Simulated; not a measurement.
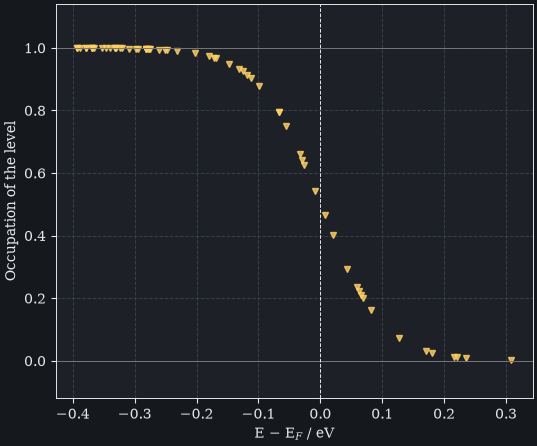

Occupations of the one-electron levels of the k mesh against their energy, from a run on CoBiO3, space group P4mm (No. 99), 5 atoms in the cell, with the program.

Question: Name the smearing function and its width.

Answer: Fermi-Dirac smearing with a width of 0.05 eV. The occupations stay between 0 and 1 and have long exponential tails; the slope at the Fermi level is 1/(4 × width).

Cost: the run behind this (5 atoms in its input) took 63 s (wall time) on one thread of Arm Neoverse V1. The host was shared, so the time is rough. The program was a development build.
